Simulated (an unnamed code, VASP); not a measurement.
# Ge (Germanium) in two plane-wave programs

Wanted: the spread between two codes on one cell, functional and k mesh. Valence electrons are named where the data sets of a main pair hold unlike numbers.

Calculated with the unnamed code; plane waves, with VASP 6.6.1 beside it; band structure at PBE, spin-orbit coupling.

## Step 1: The starting structure

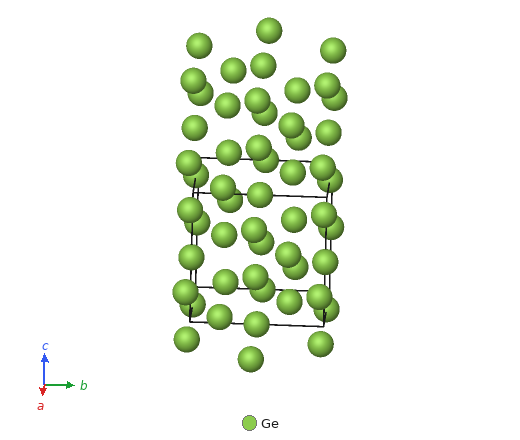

Start, viewed slightly off an axis; germanium green. 2×1×2 cells are drawn. This picture shows the conventional cell, with its axes. Some periodic images of atoms are drawn too.

## Step 2: unnamed code: band structure, PBE, spin-orbit coupling

The unnamed code runs on its fully relativistic PAW (standard-fr) files.

A single point gives forces, pressure and levels at one fixed geometry, so differences don't come from the geometry; what else differs is listed under the comparison.

input.yaml

```yaml
crystal:
  lattice:
    - [0.0, 2.82891, 2.82891]
    - [2.82891, 0.0, 2.82891]
    - [2.82891, 2.82891, 0.0]
  atoms:
    - { symbol: Ge, position: [0.0, 0.0, 0.0] }
    - { symbol: Ge, position: [0.25, 0.25, 0.25] }
hamiltonian:
  xc: pbe
  pseudopotentials: { kind: paw_fr }
magnetization:
  noncollinear: true
  spin_orbit: true
kpoints:
  mp_grid: { grid: [4, 4, 4] }
  band_path:
    path:
      - [0.0, 0.0, 0.0]
      - [0.18182, 0.0, 0.18182]
      - [0.36364, 0.0, 0.36364]
      - [0.5, 0.0, 0.5]
      - [0.5, 0.09091, 0.59091]
      - [0.5, 0.18182, 0.68182]
      - [0.5, 0.25, 0.75]
      - [0.45455, 0.29545, 0.75]
      - [0.40909, 0.34091, 0.75]
      - [0.375, 0.375, 0.75]
      - [0.20455, 0.20455, 0.40909]
      - [0.06818, 0.06818, 0.13636]
      - [0.04545, 0.04545, 0.04545]
      - [0.22727, 0.22727, 0.22727]
      - [0.40909, 0.40909, 0.40909]
      - [0.51136, 0.47727, 0.51136]
      - [0.55682, 0.38636, 0.55682]
      - [0.60227, 0.29545, 0.60227]
      - [0.61364, 0.25, 0.63636]
      - [0.56818, 0.25, 0.68182]
      - [0.51136, 0.25, 0.73864]
      - [0.5, 0.29545, 0.70455]
      - [0.5, 0.38636, 0.61364]
      - [0.5, 0.47727, 0.52273]
      - [0.47727, 0.47727, 0.54545]
      - [0.43182, 0.43182, 0.63636]
      - [0.38636, 0.38636, 0.72727]
      - [0.60227, 0.20455, 0.60227]
      - [0.55682, 0.11364, 0.55682]
      - [0.5, 0.0, 0.5]
    npoints: 1
scf:
  occupations: { method: gaussian, width: 0.01 }
  n_extra_bands: 14
output:
  forces: true
  stress: true
  eigenvalues: true
```

Run with:

```
$ dft run input.yaml --threads 2 --pin off --max-ram 4608MiB --backend cpu --events-out ev --progress --plain --runs-dir out
```

Numbers of over 12 decimals in the logs are rounded to 6 here.

The log of the run:

```text
scf.n_extra_bands = 14 over 28 filled bands (N_el = 28.0): the run solves 42 bands
Engine: dft, x86_64-unknown-linux-gnu
Pseudopotentials: kind: paw_fr
Pseudopotential: Ge, paw_fr, valence charge 14, recommended cutoff 420 eV (normal), Ge.paw#standard-fr
Functional definition: PBE
  parameter kappa = 0.804
  parameter beta = 0.066725
  exchange = pbe_x(kappa = kappa, mu = beta*pi^2/3)
  correlation = pbe_c(beta = beta)
non-collinear run that drives no moment, with spin-orbit: no starting moment large enough to seed its density (crystal.atoms[].spin), no starting occupations that ask for one, no magnetisation constraint and no magnetic field, so the semilocal B_xc is pinned to zero
Crystal: 2 atoms, lattice volume = 45.278 Å³
Basis set: ecut = 420 eV, 893 PW (Γ), exchange–correlation on 54×54×54 points (8 copies of the dense FFT grid, shifted against one another)
Bands: 42, of which v1, the nominal top of the filled ones, is band 28 counted from 1 (27 counted from 0)
Symmetry: 48 space group operations + 48 with time reversal
Magnetic group: BNS 227.129 (UNI 1631), of the structure as read, at distance tolerance 3.6e-5 Å
k-points: 8 of 64
Projection manifold: j_resolved (fully-relativistic pseudo-atomic orbitals)
Non-local potential: Ge, projectors of the file, l = 0: 2, l = 1: 4, l = 2: 6, l = 3: 2
PAW form: soft (Blöchl's): semilocal exchange-correlation on the pseudo side does not see the compensation charge
PAW one-centre angular grid: Ge, 590 points (default); XC on 64 Gauss nodes
Initial density: superposition of atomic densities (chi_scale 0.1, normalization cell)
Initial wavefunctions: pseudopotential atomic-orbital guess
Functional: x = pbe(κ = 0.804, μ = 0.219515), c = pbe(β = 0.066725)
SCF iter   1: F=—  HF=-8589.936173 eV  |F-HF|=—  |Δ(HF+E_count)|=         —  Δρ=3.61e-2  dr2=5.15e-1  dr2_m=0.00e0 (ungated)  ethr=3.10e-3  |M|=0.00e0 ∫|m|=0.00e0 μB  |m|>n=0.0e0 m-floor=0.0e0 τ_xc=0.0e0  β_m=0.30  ⟨swp⟩=7.0  Hψ=803  notcnv=0  defer=2
preconditioner: auto → Kerker (q_TF=auto, 2.518 Å⁻¹)  [metal: Δε(μ)=0.000 eV  Ē_g=25.920 eV  σ=0.010 eV  W_gap=0.00  n_scr=14 (ndim 8)  ℏωp=29.2 eV  f_vac=0.000  D(μ)=3.53/eV (n_scr^D=50)]
spin=Noncollinear: Kerker preconditioning applied to the charge; magnetization (m_x, m_y, m_z) channels mix plain (no charge-response kernel on spin).
SCF iter   2: F=—  HF=-8589.923337 eV  |F-HF|=—  |Δ(HF+E_count)|=   1.28e-2  Δρ=2.89e-2  dr2=3.63e-1  dr2_m=0.00e0 (ungated)  ethr=1.84e-3  |M|=0.00e0 ∫|m|=0.00e0 μB  |m|>n=0.0e0 m-floor=0.0e0 τ_xc=0.0e0  β_m=0.54  ⟨swp⟩=1.0  Hψ=200  notcnv=0  defer=6
SCF iter   3: F=—  HF=-8589.876548 eV  |F-HF|=—  |Δ(HF+E_count)|=   4.68e-2  Δρ=6.07e-3  dr2=3.30e-2  dr2_m=0.00e0 (ungated)  ethr=1.30e-3  |M|=0.00e0 ∫|m|=0.00e0 μB  |m|>n=0.0e0 m-floor=0.0e0 τ_xc=0.0e0  β_m=0.82  ⟨swp⟩=2.0  Hψ=165  notcnv=0  defer=12
SCF iter   4: F=—  HF=-8589.882561 eV  |F-HF|=—  |Δ(HF+E_count)|=   6.01e-3  Δρ=3.72e-3  dr2=4.34e-3  dr2_m=0.00e0 (ungated)  ethr=1.18e-4  |M|=0.00e0 ∫|m|=0.00e0 μB  |m|>n=0.0e0 m-floor=0.0e0 τ_xc=0.0e0  β_m=0.68  ⟨swp⟩=2.0  Hψ=278  notcnv=0  defer=58
SCF iter   5: F=—  HF=-8589.878888 eV  |F-HF|=—  |Δ(HF+E_count)|=   3.67e-3  Δρ=1.67e-3  dr2=1.66e-3  dr2_m=0.00e0 (ungated)  ethr=1.55e-5  |M|=0.00e0 ∫|m|=0.00e0 μB  |m|>n=0.0e0 m-floor=0.0e0 τ_xc=0.0e0  β_m=0.83  ⟨swp⟩=2.0  Hψ=278  notcnv=0  defer=58
SCF iter   6: F=—  HF=-8589.880966 eV  |F-HF|=—  |Δ(HF+E_count)|=   2.08e-3  Δρ=3.33e-4  dr2=4.51e-5  dr2_m=0.00e0 (ungated)  ethr=5.92e-6  |M|=0.00e0 ∫|m|=0.00e0 μB  |m|>n=0.0e0 m-floor=0.0e0 τ_xc=0.0e0  β_m=0.92  ⟨swp⟩=2.4  Hψ=203  notcnv=0  defer=58
SCF iter   7: F=—  HF=-8589.881098 eV  |F-HF|=—  |Δ(HF+E_count)|=   1.32e-4  Δρ=5.81e-5  dr2=1.20e-6  dr2_m=0.00e0 (ungated)  ethr=1.61e-7  |M|=0.00e0 ∫|m|=0.00e0 μB  |m|>n=0.0e0 m-floor=0.0e0 τ_xc=0.0e0  β_m=0.96  ⟨swp⟩=2.0  Hψ=200  notcnv=0  defer=58
SCF iter   8: F=-8589.881103 eV  HF=-8589.881103 eV  |F-HF|=2.65e-7  |Δ(HF+E_count)|=   4.40e-6  Δρ=1.27e-5  dr2=4.98e-8  dr2_m=0.00e0 (ungated)  ethr=3.57e-10  |M|=0.00e0 ∫|m|=0.00e0 μB  |m|>n=0.0e0 m-floor=0.0e0 τ_xc=0.0e0  ⟨swp⟩=7.5  Hψ=818  notcnv=0
SCF 1 converged in 8 iterations: F = -8589.881103 eV  dr2 = 4.98e-8
  greatest PAW one-centre occupation: 0.998 electrons in one spin orbital (limit 2), on the Ge atom at site 0 (counted from 0), in its partial waves of l = 2
NSCF: frozen V_eff on 30 k-points
SCF converged after 8 iterations
Magnetization: |M| = 0.0000 μB,  M = (+0.0000, +0.0000, +0.0000) μB
Absolute magnetization: 0.0000 μB (∫|m|)
  site 0: m = (+0.0000, +0.0000, +0.0000) μB, |m| = 0.0000 μB  (R = 1.01 Å)
  site 1: m = (+0.0000, +0.0000, +0.0000) μB, |m| = 0.0000 μB  (R = 1.01 Å)
Free energy (F): -8589.881103 eV
Harris-Foulkes:  -8589.881103 eV  (|F-HF|=2.65e-7)
Internal energy: -8589.880927 eV  (E = F + TS)
E sigma→0 (E₀):  -8589.881015 eV
Entropy (-TS):   -0.000176 eV (-0.088 meV/atom)
Fermi energy:    8.718064 eV
--- Per-component energies (eV) ---
  E_band       = -296.287461
  E_kinetic    = 223.938807
  E_local      = -4943.474321  (includes V_loc(G=0)·N_el)
  E_nonlocal   = 838.140826
  E_hartree    = 2171.079826
  E_xc         = -151.387130
  E_vxc        = -129.558176  (∫ρ·V_xc dr)
  E_paw        = -4041.044944  (= ΣΔE_a)
  E_vpaw       = -627.500174  (= ΣTr[D̂ρ^β])
  E_aug_tail   = 0.000716  (compensation charges beyond the density's cutoff)
  E_ewald      = -2687.134708
  E_smearing   = -0.000176  (= −TS)
  E_closure    = 0.000000  (closes the sum)
  Σ components = -8589.881103   (vs F -8589.881103, Δ=0.00e0)
--- Forces (eV/Å), atoms counted from 1 ---
  atom   1  Ge    -0.00000000    -0.00000000    -0.00000000
  atom   2  Ge     0.00000000     0.00000000    -0.00000000
  max |Σ_I F_I| component: 7.40e-17 eV/Å
--- Stress (GPa, compression-positive) ---
        4.609458       0.000000       0.000000
       -0.000000       4.609458      -0.000000
       -0.000000       0.000000       4.609458
  P = ⅓ Tr σ = 4.6095 GPa (46.095 kbar)
--- Band table (eV; the first three rows and the last of 8) ---
  k-point 0: bands = [... 24 lower, 8.6598, 8.6598, 8.7181, 8.7181, 8.7181, 8.7181, 11.0097, 11.0097, ... 10 higher]
  k-point 1: bands = [... 24 lower, 7.6391, 7.6391, 7.8260, 7.8260, 9.2860, 9.2860, 12.1655, 12.1655, ... 10 higher]
  k-point 2: bands = [... 24 lower, 7.1162, 7.1162, 7.3019, 7.3019, 8.7991, 8.7991, 12.2966, 12.2966, ... 10 higher]
  k-point 7: bands = [... 24 lower, 4.6690, 4.6690, 4.7439, 4.7439, 12.8574, 12.8574, 12.9930, 12.9930, ... 10 higher]
```

Run time: 5 s. Hardware: 2 threads of AMD EPYC 7R43, shared host; peak memory 0.44 GiB.

## Step 3: VASP: band structure, PBE, spin-orbit coupling

The same cell, functional, mesh and smearing now go to VASP, with its own data sets.

Lines of VASP's logs that name or quote its potential files are left out.

INCAR

```
SYSTEM = Ge
PREC = Accurate
ENCUT = 400
EDIFF = 1E-08
NELM = 100
ISMEAR = 0
SIGMA = 0.01
LREAL = .FALSE.
ALGO = Normal
GGA = PE
LNONCOLLINEAR = .TRUE.
MAGMOM = 0 0 0 0 0 0
NBANDS = 40
GGA_COMPAT = .FALSE.
LASPH = .TRUE.
LSORBIT = .TRUE.
LORBIT = 11
LWAVE = .TRUE.
LCHARG = .FALSE.
KPAR = 8
```

POSCAR

```
Ge
1.0
    0.0000000000      2.8289100000      2.8289100000
    2.8289100000      0.0000000000      2.8289100000
    2.8289100000      2.8289100000      0.0000000000
Ge
2
Direct
    0.0000000000      0.0000000000      0.0000000000
    0.2500000000      0.2500000000      0.2500000000
```

KPOINTS

```
Automatic mesh
0
Gamma
4 4 4
0 0 0
```

KPOINTS_OPT

```
Line mode
12
Line-mode
Reciprocal
  0.00000000   0.00000000   0.00000000 GAMMA
  0.50000000   0.00000000   0.50000000 X

  0.50000000   0.00000000   0.50000000 X
  0.50000000   0.25000000   0.75000000 W

  0.50000000   0.25000000   0.75000000 W
  0.37500000   0.37500000   0.75000000 K

  0.37500000   0.37500000   0.75000000 K
  0.00000000   0.00000000   0.00000000 GAMMA

  0.00000000   0.00000000   0.00000000 GAMMA
  0.50000000   0.50000000   0.50000000 L

  0.50000000   0.50000000   0.50000000 L
  0.62500000   0.25000000   0.62500000 U

  0.62500000   0.25000000   0.62500000 U
  0.50000000   0.25000000   0.75000000 W

  0.50000000   0.25000000   0.75000000 W
  0.50000000   0.50000000   0.50000000 L

  0.50000000   0.50000000   0.50000000 L
  0.37500000   0.37500000   0.75000000 K

  0.62500000   0.25000000   0.62500000 U
  0.50000000   0.00000000   0.50000000 X
```

Potentials, in the order of the species: Ge_d_GW (PBE family, release 64).

Run with:

```
$ mpirun -np 8 vasp_ncl
```

The log of the run:

```text
[banner, memory and clock lines left out]
running    8 mpi-ranks, on    1 nodes
 distrk:  each k-point on    1 cores,    8 groups
 distr:  one band on    1 cores,    1 groups

 POSCAR found type information on POSCAR Ge
 POSCAR found :  1 types and       2 ions
|                                                                             |
|           W    W    AA    RRRRR   N    N  II  N    N   GGGG   !!!           |
|           W    W   A  A   R    R  NN   N  II  NN   N  G    G  !!!           |
|           W    W  A    A  R    R  N N  N  II  N N  N  G       !!!           |
|           W WW W  AAAAAA  RRRRR   N  N N  II  N  N N  G  GGG   !            |
|           WW  WW  A    A  R   R   N   NN  II  N   NN  G    G                |
|           W    W  A    A  R    R  N    N  II  N    N   GGGG   !!!           |
|                                                                             |
|     For optimal performance we recommend to set                             |
|       NCORE = 2 up to number-of-cores-per-socket                            |
|     NCORE specifies how many cores store one orbital (NPAR=cpu/NCORE).      |
|     This setting can greatly improve the performance of VASP for DFT.       |
|     The default, NCORE=1 might be grossly inefficient on modern             |
|     multi-core architectures or massively parallel machines. Do your        |
|     Unfortunately you need to use the default for GW and RPA                |
|     calculations (for HF NCORE is supported but not extensively tested      |
|     yet).                                                                   |
|                                                                             |

 LDA part: xc-table for (Slater+PW92), standard interpolation
 POSCAR, INCAR and KPOINTS ok, starting setup
 FFT: planning ... GRIDC
 FFT: planning ... GRID_SOFT
 FFT: planning ... GRID
 WAVECAR not read
 entering main loop
       N       E                     dE             d eps       ncg     rms          rms(c)
DAV:   1     0.304302557279E+03    0.30430E+03   -0.12811E+04   728   0.295E+03
DAV:   2     0.596110079693E+02   -0.24469E+03   -0.23621E+03   640   0.764E+02
DAV:   3    -0.367439994872E+01   -0.63285E+02   -0.62815E+02   752   0.231E+02
DAV:   4    -0.856261073409E+01   -0.48882E+01   -0.48839E+01   760   0.844E+01
DAV:   5    -0.884405997136E+01   -0.28145E+00   -0.28143E+00   896   0.217E+01    0.346E+00
DAV:   6    -0.877949262961E+01    0.64567E-01   -0.98076E-02   832   0.384E+00    0.205E+00
DAV:   7    -0.874413834494E+01    0.35354E-01   -0.62796E-02   704   0.306E+00    0.174E-01
DAV:   8    -0.874576477511E+01   -0.16264E-02   -0.62557E-03   808   0.129E+00    0.116E-01
DAV:   9    -0.874641894834E+01   -0.65417E-03   -0.34830E-04   784   0.167E-01    0.530E-02
DAV:  10    -0.874664310272E+01   -0.22415E-03   -0.25469E-04   736   0.189E-01    0.115E-02
DAV:  11    -0.874665091637E+01   -0.78136E-05   -0.12423E-05   808   0.379E-02    0.471E-03
DAV:  12    -0.874665402197E+01   -0.31056E-05   -0.27445E-06   720   0.931E-03    0.665E-04
DAV:  13    -0.874665398871E+01    0.33253E-07   -0.71039E-08   792   0.359E-03    0.301E-04
DAV:  14    -0.874665397517E+01    0.13546E-07   -0.25418E-09   536   0.579E-04    0.121E-04
DAV:  15    -0.874665396452E+01    0.10647E-07   -0.55495E-09   560   0.685E-04    0.221E-05
DAV:  16    -0.874665396355E+01    0.96861E-09   -0.30554E-10   424   0.321E-04
   1 F= -.87466540E+01 E0= -.87465658E+01  d E =-.176309E-03  mag=    -0.0000     0.0000    -0.0000
 Start KPOINTS_OPT (optional k-point list driver)
k-point batch [1-8\120]
       N       E                     dE             ncg
DAV:   1    -0.109520580406E+04   -0.26688E+04      744
DAV:   2    -0.300775831382E+04   -0.19126E+04      640
DAV:   3    -0.352660389976E+04   -0.51885E+03      792
DAV:   4    -0.356724038498E+04   -0.40636E+02      736
DAV:   5    -0.356983061511E+04   -0.25902E+01      856
DAV:   6    -0.356989530107E+04   -0.64686E-01      792
DAV:   7    -0.356989990506E+04   -0.46040E-02      912
DAV:   8    -0.356989992635E+04   -0.21290E-04      792
DAV:   9    -0.356989992669E+04   -0.34606E-06      904
DAV:  10    -0.356989992670E+04   -0.17549E-08      536
[...]
k-point batch [113-120\120]
       N       E                     dE             ncg
DAV:   1    -0.117781845450E+04   -0.80931E+04      720
DAV:   2    -0.313962267843E+04   -0.19618E+04      648
DAV:   3    -0.363529603123E+04   -0.49567E+03      752
DAV:   4    -0.367235475304E+04   -0.37059E+02      768
DAV:   5    -0.367444133968E+04   -0.20866E+01      784
DAV:   6    -0.367454320016E+04   -0.10186E+00      784
DAV:   7    -0.367455069402E+04   -0.74939E-02      880
DAV:   8    -0.367455087879E+04   -0.18477E-03      768
DAV:   9    -0.367455089001E+04   -0.11219E-04      896
DAV:  10    -0.367455089032E+04   -0.30856E-06      592
DAV:  11    -0.367455089034E+04   -0.23048E-07      512
DAV:  12    -0.367455089034E+04   -0.20809E-08      520
 writing wavefunctions
```

(Continued in part 2 of 2.)

[Lines on the potential files, build, host, timing and source positions are cut from VASP's logs without a mark.]

[Logs are printed without paths, hosts, clocks, repeated set-up lines and the standing remarks that a program may print on its own settings, such as how far it seeks lower states.]

[Hosts, paths, dates, database ids (printed as entryN), source tags and the programs' standing remarks are cut or masked in the printed files.]
